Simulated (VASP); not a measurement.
# Sr2MgAl3: Sr into a neighbouring Sr vacancy, part 3 of 5

How hard is this move in Sr2MgAl3: Sr into a neighbouring Sr vacancy? Both ends are relaxed first, then a band of images between them. The start is a cell from a database of measured crystal structures.

VASP 6.6.1; PBEsol; plane waves and PAW (Sr_sv, Al, Mg).

So far. Step 2 (Relax the host): An edge changed by 7 % against the database cell. In a metal the coarse mesh may share the blame. Step 3 (Relax the host again, on a new basis): The start already met the threshold, so nothing moved.

## Step 4: Relax the start

System of this step: Sr7Mg4Al12. The cell holds 23 atoms: 7 Sr, 12 Al and 4 Mg. Its edges and angles: a = 5.954 Å, b = 5.954 Å, c = 18.920 Å, α = 90.0°, β = 90.0°, γ = 120.0°. It derives from Sr2MgAl3. The structure's axis is c. Nearest the centre at fractional (0.667, 0.333, 0.375): Sr4 at 1.70 Å, Al12 at 2.94 Å, Al8 at 2.95 Å, Al16 at 2.98 Å, Mg23 at 4.14 Å, Mg20 at 4.16 Å, Sr2 at 4.56 Å, Sr7 at 4.56 Å.

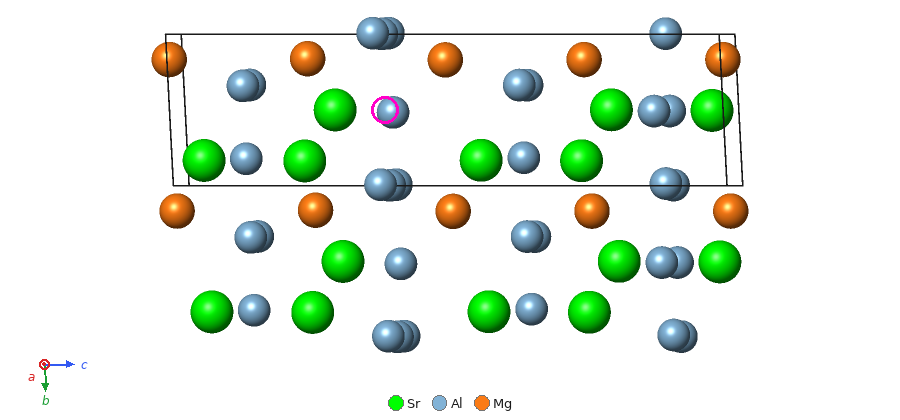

The cell of this step (strontium green, aluminium light blue, magnesium orange). A ring marks the centre wherever it is empty. 1×2×1 cells are drawn. Some periodic images of atoms are drawn too.

A path needs two true minima; the start is relaxed with symmetry off.

INCAR

```
SYSTEM = Sr7Mg4Al12
PREC = Normal
ENCUT = 280
EDIFF = 1E-05
NELM = 120
ISMEAR = 1
SIGMA = 0.15
LREAL = Auto
ALGO = Fast
GGA = PS
NBANDS = 80
LORBIT = 11
LWAVE = .FALSE.
LCHARG = .FALSE.
NCORE = 3
LASPH = .TRUE.
IBRION = 2
NSW = 60
ISIF = 2
EDIFFG = -0.05
POTIM = 0.4
MAXMIX = 40
ISYM = 0
```

POSCAR

```
Sr7Mg4Al12
1.0
    5.9542640549      0.0000000000      0.0000000000
   -2.9771320275      5.1565439324      0.0000000000
    0.0000000000      0.0000000000     18.9200852618
Sr Al Mg
7 12 4
Direct
    0.6694208128      0.3365200341      0.9658409611
    0.3307118514      0.6701781499      0.2159635160
    0.3326566937      0.6689205721      0.7158770447
    0.6677097581      0.3334435709      0.2850862547
    0.6638770350      0.3327014762      0.7839986990
    0.3354218526      0.6668207315      0.0341991871
    0.3302081831      0.6656691294      0.5345169435
    0.6544307581      0.8314425802      0.3760641858
    0.6400769775      0.8190968033      0.8748152523
    0.8254196705      0.1744051613      0.1252297262
    0.8313806316      0.1692634859      0.6246008422
    0.1816922150      0.3496613463      0.3757009095
    0.1686539327      0.3407608959      0.8751770232
    0.3451390535      0.1688161658      0.1242777763
    0.3450789342      0.1699122504      0.6248961210
    0.1739662660      0.8265614909      0.3744648104
    0.1772991206      0.8298799178      0.8753391616
    0.8250939643      0.6556846967      0.1244699389
    0.8272980132      0.6486899354      0.6259666629
   -0.0024890699     -0.0048433560      0.2496681839
    0.0007107459      0.0010580394      0.7489617508
   -0.0033325457      0.0007741019     -0.0004933906
    0.0022639722      0.0029458472      0.4982571037
```

KPOINTS

```
Automatic mesh
0
Gamma
4 4 1
0 0 0
```

Potentials, in the order of the species: Sr_sv, Al and Mg (PBE family, release 64).

On the command line:

```console
$ mpirun -np 3 vasp_std
```

The log of the run:

```text
[banner, memory and clock lines left out]
running    3 mpi-ranks, on    1 nodes
 distrk:  each k-point on    3 cores,    1 groups
 distr:  one band on    3 cores,    1 groups

 POSCAR found type information on POSCAR SrAlMg
 POSCAR found :  3 types and      23 ions
 [... a notice as in an earlier step ...]

 LDA part: xc-table for (Slater+PW92), standard interpolation
 POSCAR, INCAR and KPOINTS ok, starting setup
 FFT: planning ... GRIDC
 FFT: planning ... GRID_SOFT
 FFT: planning ... GRID
 WAVECAR not read
 entering main loop
       N       E                     dE             d eps       ncg     rms          rms(c)
DAV:   1     0.426317181787E+03    0.42632E+03   -0.33906E+04  1672   0.744E+02
DAV:   2    -0.268859255286E+02   -0.45320E+03   -0.43572E+03  1848   0.203E+02
DAV:   3    -0.690079311383E+02   -0.42122E+02   -0.41522E+02  2176   0.451E+01
DAV:   4    -0.729257044643E+02   -0.39178E+01   -0.38994E+01  2712   0.127E+01
DAV:   5    -0.730729938766E+02   -0.14729E+00   -0.14725E+00  2184   0.217E+00    0.537E+01
RMM:   6    -0.748551034681E+02   -0.17821E+01   -0.42784E+00  1762   0.289E+00    0.304E+01
RMM:   7    -0.101090031108E+03   -0.26235E+02   -0.26717E+01  2085   0.588E+00    0.428E+01
RMM:   8    -0.726901247580E+02    0.28400E+02   -0.57253E+00  1854   0.368E+00    0.699E+00
RMM:   9    -0.716067345771E+02    0.10834E+01   -0.14098E+00  2018   0.186E+00    0.282E+00
RMM:  10    -0.714941878196E+02    0.11255E+00   -0.31234E-01  2230   0.856E-01    0.158E+00
RMM:  11    -0.714501112854E+02    0.44077E-01   -0.96792E-02  1970   0.492E-01    0.109E+00
RMM:  12    -0.714430518405E+02    0.70594E-02   -0.45501E-02  2228   0.351E-01    0.776E-01
RMM:  13    -0.714433220272E+02   -0.27019E-03   -0.15098E-02  2375   0.206E-01    0.566E-01
RMM:  14    -0.714424334514E+02    0.88858E-03   -0.81260E-03  2288   0.144E-01    0.268E-01
RMM:  15    -0.714413191560E+02    0.11143E-02   -0.27194E-03  2394   0.947E-02    0.789E-02
RMM:  16    -0.714414259533E+02   -0.10680E-03   -0.11946E-03  2383   0.610E-02    0.555E-02
RMM:  17    -0.714414551371E+02   -0.29184E-04   -0.53894E-04  2294   0.401E-02    0.292E-02
RMM:  18    -0.714414793495E+02   -0.24212E-04   -0.26318E-04  2112   0.290E-02    0.978E-03
RMM:  19    -0.714414942398E+02   -0.14890E-04   -0.16176E-04  1955   0.212E-02    0.658E-03
RMM:  20    -0.714415014990E+02   -0.72593E-05   -0.74896E-05  1597   0.155E-02
   1 F= -.71441501E+02 E0= -.71428491E+02  d E =-.714415E+02
 curvature:   0.00 expect dE= 0.000E+00 dE for cont linesearch  0.000E+00
 trial: gam= 0.00000 g(F)=  0.345E-01 g(S)=  0.000E+00 ort = 0.000E+00 (trialstep = 0.100E+01)
 search vector abs. value=  0.345E-01
 bond charge predicted
       N       E                     dE             d eps       ncg     rms          rms(c)
DAV:   1    -0.714689098166E+02   -0.27416E-01   -0.19439E+00  1904   0.377E+00    0.543E-01
RMM:   2    -0.714736282257E+02   -0.47184E-02   -0.66356E-02  1891   0.727E-01    0.351E-01
RMM:   3    -0.714731623974E+02    0.46583E-03   -0.86270E-03  2509   0.248E-01    0.132E-01
RMM:   4    -0.714732769160E+02   -0.11452E-03   -0.23226E-03  2618   0.109E-01    0.803E-02
RMM:   5    -0.714733557611E+02   -0.78845E-04   -0.91618E-04  2513   0.640E-02    0.443E-02
RMM:   6    -0.714734098538E+02   -0.54093E-04   -0.46253E-04  2393   0.437E-02    0.176E-02
RMM:   7    -0.714734351466E+02   -0.25293E-04   -0.23433E-04  2228   0.313E-02    0.148E-02
RMM:   8    -0.714734508346E+02   -0.15688E-04   -0.11863E-04  1868   0.234E-02    0.915E-03
RMM:   9    -0.714734592347E+02   -0.84001E-05   -0.75933E-05  1751   0.190E-02
   2 F= -.71473459E+02 E0= -.71460427E+02  d E =-.319577E-01
[...]
WARNING in EDDRMM: call to ZHEGV failed, returncode =   6  3     55
[... from here on, the cycles between the ionic steps are left out ...]
   3 F= -.71538233E+02 E0= -.71525268E+02  d E =-.967316E-01
[...]
WARNING in EDDRMM: call to ZHEGV failed, returncode =   6  3     33
   4 F= -.71532064E+02 E0= -.71519636E+02  d E =-.905624E-01
[...]
WARNING in EDDRMM: call to ZHEGV failed, returncode =   6  3     52
[...]
WARNING in EDDRMM: call to ZHEGV failed, returncode =   6  3     33
   5 F= -.71557572E+02 E0= -.71544798E+02  d E =-.116071E+00
[...]
WARNING in EDDRMM: call to ZHEGV failed, returncode =   8  4     40
[...]
WARNING in EDDRMM: call to ZHEGV failed, returncode =   6  3     29
   6 F= -.71572365E+02 E0= -.71558846E+02  d E =-.147926E-01
[...]
WARNING in EDDRMM: call to ZHEGV failed, returncode =   6  3     39
   7 F= -.71585538E+02 E0= -.71570409E+02  d E =-.279661E-01
[...]
WARNING in EDDRMM: call to ZHEGV failed, returncode =   6  3     32
   8 F= -.71586029E+02 E0= -.71571077E+02  d E =-.284574E-01
   9 F= -.71585987E+02 E0= -.71571144E+02  d E =-.284152E-01
 curvature:  -7.10 expect dE=-0.796E-02 dE for cont linesearch -0.299E-04
 trial: gam= 0.10573 g(F)=  0.112E-02 g(S)=  0.000E+00 ort = 0.205E-03 (trialstep = 0.310E+01)
 search vector abs. value=  0.128E-02
 bond charge predicted
       N       E                     dE             d eps       ncg     rms          rms(c)
DAV:   1    -0.715882098775E+02   -0.22279E-02   -0.37780E-01  1648   0.177E+00    0.307E-01
RMM:   2    -0.715889519639E+02   -0.74209E-03   -0.12260E-02  1904   0.338E-01    0.198E-01
RMM:   3    -0.715890185726E+02   -0.66609E-04   -0.18285E-03  2496   0.122E-01    0.218E-01
WARNING in EDDRMM: call to ZHEGV failed, returncode =   8  4     29
RMM:   4    -0.715890213919E+02   -0.28193E-05   -0.50423E-04  2564   0.575E-02    0.284E-01
WARNING in EDDRMM: call to ZHEGV failed, returncode =   6  3     36
RMM:   5    -0.715890939117E+02   -0.72520E-04   -0.18573E-04  2246   0.338E-02    0.326E-01
RMM:   6    -0.715891106602E+02   -0.16749E-04   -0.72380E-05  1879   0.217E-02    0.328E-01
WARNING in EDDRMM: call to ZHEGV failed, returncode =   6  3     40
RMM:   7    -0.715891315022E+02   -0.20842E-04   -0.57676E-05  1917   0.180E-02    0.339E-01
RMM:   8    -0.715891575444E+02   -0.26042E-04   -0.28477E-05  1575   0.148E-02    0.360E-01
RMM:   9    -0.715891423256E+02    0.15219E-04   -0.40814E-05  1715   0.165E-02    0.306E-01
RMM:  10    -0.715891170421E+02    0.25283E-04   -0.47276E-05  1749   0.193E-02    0.224E-01
RMM:  11    -0.715891098714E+02    0.71707E-05   -0.29094E-05  1368   0.156E-02
  10 F= -.71589110E+02 E0= -.71574290E+02  d E =-.312268E-02
 trial-energy change:   -0.003123  1 .order   -0.003018   -0.003537   -0.002499
 step:   6.4088(harm= 10.5517)  dis= 0.01775  next Energy=   -71.590574 (dE=-0.459E-02)
 reached required accuracy - stopping structural energy minimisation
```

Elapsed: 2.8 min, on 3 MPI ranks of Intel Xeon 6975P-C (Granite Rapids), shared host; peak memory 0.49 GiB.

Parts of OUTCAR (step 4):

```text
 Found     10 irreducible k-points:

   k-points           NKPTS =     10   k-points in BZ     NKDIM =     10   number of bands    NBANDS=     80

   dimension x,y,z NGX =    24 NGY =   24 NGZ =   80
   dimension x,y,z NGXF=    48 NGYF=   48 NGZF=  160

   ENCUT  =  280.0 eV  20.58 Ry    4.54 a.u.   8.12  8.12 25.81*2*pi/ulx,y,z

   NELECT =     114.0000    total number of electrons

 E-fermi :   3.7173

 k-point     1 :       0.0000    0.0000    0.0000
  band No.  band energies     occupation
    ...
     54       2.6559      2.00000
     55       2.9400      2.00000
     56       2.9422      2.00000
     57       3.2129      2.00002
     58       3.2152      2.00002
     59       3.9768     -0.03451
     60       3.9799     -0.03277
     61       4.0234     -0.01397
     62       4.0260     -0.01318
     63       4.0676     -0.00468
    ...

 k-point     2 :       0.2500    0.0000    0.0000
  band No.  band energies     occupation
    ...
     55       3.3136      2.00095
     56       3.3549      2.00335
     57       3.6497      1.68326
     58       3.6792      1.41422
     59       3.6843      1.36188
     60       3.7991      0.21154
     61       4.1477     -0.00038
     62       4.1496     -0.00035
     63       4.3420     -0.00000
     64       4.4087     -0.00000
    ...

  Total       -0.1085284     -0.1610185     -1.7934171      0.0068701     -0.0390395     -0.0057023
  in kB       -0.2993256     -0.4440957     -4.9463174      0.0189479     -0.1076725     -0.0157271
  external PRESSURE =      -1.8965796 kB  Pullay stress =       0.0000000 kB

  energy-cutoff  :      280.00
  volume of cell :      580.91
      direct lattice vectors                 reciprocal lattice vectors
     5.954264055  0.000000000  0.000000000     0.167946868  0.096964170  0.000000000
    -2.977132028  5.156543932  0.000000000     0.000000000  0.193928339  0.000000000
     0.000000000  0.000000000 18.920085262     0.000000000  0.000000000  0.052853884

 POSITION                                       TOTAL-FORCE (eV/Angst)
 -----------------------------------------------------------------------------------
      2.96660      1.71282     18.27978         0.011827      0.010539      0.027430
      0.00022      3.43943      4.08474        -0.009286      0.006283      0.018227
     -0.00131      3.42866     13.47603        -0.001432      0.010636     -0.023826
      2.98098      1.72476      5.63995        -0.006994     -0.005297      0.048080
      2.97372      1.71111     14.83875        -0.004005      0.003066     -0.005373
     -0.00943      3.43698      0.65644         0.012689     -0.006985      0.018986
      0.00651      3.43411      9.97019        -0.012217     -0.003829      0.002328
      1.43417      4.26891      7.06075        -0.008917     -0.003370      0.012625
      1.42990      4.26459     16.55909         0.002688     -0.008972     -0.016765
      4.40604      0.88816      2.37873         0.005009      0.009345      0.028926
      4.40958      0.88550     11.81672         0.004190      0.001496     -0.043947
      0.00475      1.78676      7.06228        -0.002350      0.004961      0.007321
     -0.00598      1.78219     16.55753        -0.000806     -0.021900     -0.012744
      1.53671      0.89203      2.38119         0.006737     -0.004387      0.016564
      1.54654      0.88582     11.81611        -0.003471     -0.000908     -0.037924
     -1.42830      4.27209      7.06543         0.008352     -0.009756     -0.004353
     -1.44245      4.25886     16.55683         0.003401      0.008615     -0.009950
      2.97408      3.37407      2.38188        -0.005442      0.000564      0.019541
      2.97786      3.36865     11.81103         0.002946     -0.004339     -0.023882
     -0.00073      0.00498      4.72149         0.003628     -0.008753     -0.005418
      2.97476      5.14755     14.20598         0.001220      0.010727     -0.004554
      2.97071      5.15299      0.00377        -0.002369      0.004248      0.019779
     -2.97225      5.15237      9.41831        -0.005400      0.008017     -0.031069
 -----------------------------------------------------------------------------------
    total drift:                               -0.002492      0.007605      0.016079

  FREE ENERGIE OF THE ION-ELECTRON SYSTEM (eV)
  ---------------------------------------------------
  free  energy   TOTEN  =       -71.5891098714 eV

  energy  without entropy=      -71.5446500088  energy(sigma->0) =      -71.57428992

 total charge
# of ion       s       p       d       tot
------------------------------------------
    1        2.035   5.719   0.272   8.025
    2        2.033   5.720   0.273   8.025
    3        2.032   5.719   0.275   8.026
    4        2.031   5.723   0.260   8.014
    5        2.035   5.718   0.270   8.022
    6        2.033   5.720   0.275   8.028
    7        2.030   5.716   0.235   7.981
    8        0.458   0.328   0.000   0.786
    9        0.444   0.340   0.000   0.784
   10        0.444   0.338   0.000   0.782
   11        0.450   0.327   0.000   0.776
   12        0.458   0.328   0.000   0.786
   13        0.444   0.340   0.000   0.784
   14        0.444   0.338   0.000   0.782
   15        0.450   0.327   0.000   0.776
   16        0.458   0.328   0.000   0.785
   17        0.444   0.341   0.000   0.784
   18        0.444   0.338   0.000   0.782
   19        0.449   0.327   0.000   0.776
   20        0.197   0.159   0.015   0.370
   21        0.201   0.156   0.014   0.370
   22        0.200   0.156   0.014   0.370
   23        0.202   0.138   0.011   0.351
--------------------------------------------------
tot         20.414  44.641   1.914  66.969

[... 1 part as in an earlier step ...]

[... 7 further parts left out ...]
```

CONTCAR:

```
Sr7Mg4Al12
   1.00000000000000
     5.9542640549000003    0.0000000000000000    0.0000000000000000
    -2.9771320275000002    5.1565439324000000    0.0000000000000000
     0.0000000000000000    0.0000000000000000   18.9200852618000006
  Sr              Al              Mg
     7    12     4
Direct
     0.6643135156517913    0.3321644575271255    0.9661576241674447
     0.3335385112962695    0.6670029095703901    0.2158942024691774
     0.3322369064486520    0.6649146783662503    0.7122607631417872
     0.6678852724593223    0.3344794831134074    0.2980932773872552
     0.6653426304905108    0.3318329654338632    0.7842857975562909
     0.3316794023746636    0.6665272460012192    0.0346956015323640
     0.3340783892440223    0.6659710258155603    0.5269632712324327
     0.6547960077187320    0.8278630434081985    0.3731883166553679
     0.6536588051596919    0.8270247207519219    0.8752120243790654
     0.8261009897479118    0.1722399540150509    0.1257249596354579
     0.8264374129426669    0.1717241341478685    0.6245593691963764
     0.1740488584346551    0.3465034570078198    0.3732687411097954
     0.1718043608827662    0.3456180628785964    0.8751299058899364
     0.3445813158125079    0.1729905492115714    0.1258550512086704
     0.3456290083931076    0.1717858815452472    0.6245274456243385
     0.1743603050167892    0.8284790915238653    0.3734352625014402
     0.1707016645071275    0.8259127825703323    0.8750928259131837
     0.8266507364550711    0.6543276338712530    0.1258917062978005
     0.8267610474112782    0.6532773466282027    0.6242589860008823
     0.0003603698533335    0.0009660951205477    0.2495488630530459
     0.9987303650724223    0.9982564244677815    0.7508411138237939
     0.9985777617617154    0.9993110164128283    0.0001990533739107
     0.0004151892649883    0.9991900671111047    0.4977945020501812
```

Step by step:

```tsv
step	energy less that of the first step (eV)	largest force (eV/Å)
1	0.0000	0.5762
2	-0.0320	0.5250
3	-0.0967	0.3416
4	-0.0906	0.3769
5	-0.1161	0.1760
6	-0.1309	0.1472
7	-0.1440	0.0753
8	-0.1445	0.0693
9	-0.1445	0.0657
10	-0.1476	0.0489
```

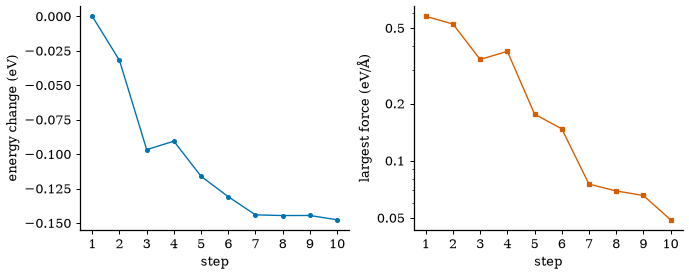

Energy and largest force along the relaxation.

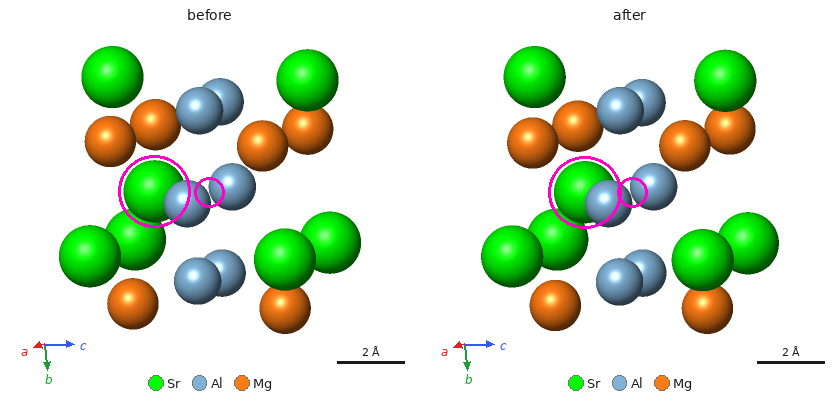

Before and after: the atoms that start within 5 Å of the centre. Sr4, which moves most, is ringed if it is among them. A ring with no atom in it marks the empty centre.

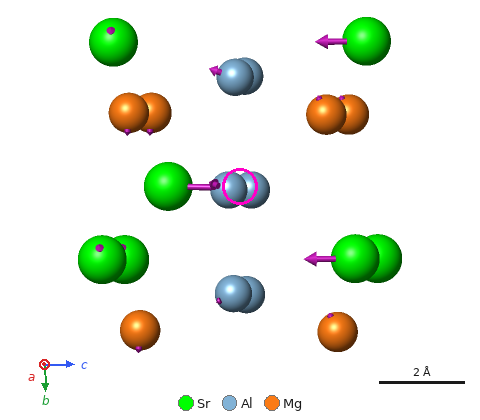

Displacements in the relaxation near the centre, exaggerated; the longest in the cell stands for 0.25 Å. A ring marks the centre wherever it is empty.

The atoms that moved most (Å):

```tsv
atom	dx	dy	dz	length
Sr4	-0.002	0.005	0.246	0.246
Sr7	0.022	0.002	-0.143	0.145
Sr3	0.009	-0.021	-0.068	0.072
Al9	0.057	0.041	0.008	0.071
Al12	-0.036	-0.016	-0.046	0.061
Al8	0.013	-0.018	-0.054	0.059
Al19	-0.017	0.024	-0.032	0.043
Al14	-0.016	0.022	0.030	0.040
```

Final coordinates:

```xyz
23
Lattice="5.9543 0.0000 0.0000 -2.9771 5.1565 0.0000 0.0000 0.0000 18.9201" Properties=species:S:1:pos:R:3 pbc="T T T"
Sr    2.9666    1.7128   18.2798
Sr    0.0002    3.4394    4.0847
Sr   -0.0013    3.4287   13.4760
Sr    2.9810    1.7248    5.6400
Sr    2.9737    1.7111   14.8388
Sr   -0.0094    3.4370    0.6564
Sr    0.0065    3.4341    9.9702
Al    1.4342    4.2689    7.0608
Al    1.4299    4.2646   16.5591
Al    4.4060    0.8882    2.3787
Al    4.4096    0.8855   11.8167
Al    0.0047    1.7868    7.0623
Al   -0.0060    1.7822   16.5575
Al    1.5367    0.8920    2.3812
Al    1.5465    0.8858   11.8161
Al   -1.4283    4.2721    7.0654
Al   -1.4424    4.2589   16.5568
Al    2.9741    3.3741    2.3819
Al    2.9779    3.3687   11.8110
Mg   -0.0007    0.0050    4.7215
Mg   -0.0024   -0.0090   14.2060
Mg   -0.0064   -0.0036    0.0038
Mg    0.0049   -0.0042    9.4183
```

This step gave:

| Quantity | Value |
| --- | --- |
| electronic cycles | 114 |
| electrons | 114 |
| free energy (TOTEN) | -71.5891 eV |
| energy at zero smearing | -71.5743 eV |
| Fermi energy | 3.717 eV |

The run ended after 10 ionic steps, 0.148 eV below its first step, once the forces on the free atoms met EDIFFG = -0.05.

(Part 3 of 5 ends here.)

[Lines on the potential files, build, host, timing and source positions are cut from VASP's logs without a mark.]

[Logs are printed without paths, hosts, clocks, repeated set-up lines and the standing remarks that a program may print on its own settings, such as how far it seeks lower states.]

[Hosts, paths, dates, database ids (printed as entryN), source tags and the programs' standing remarks are cut or masked in the printed files.]

[Runs that stopped without an error message from VASP are left out.]
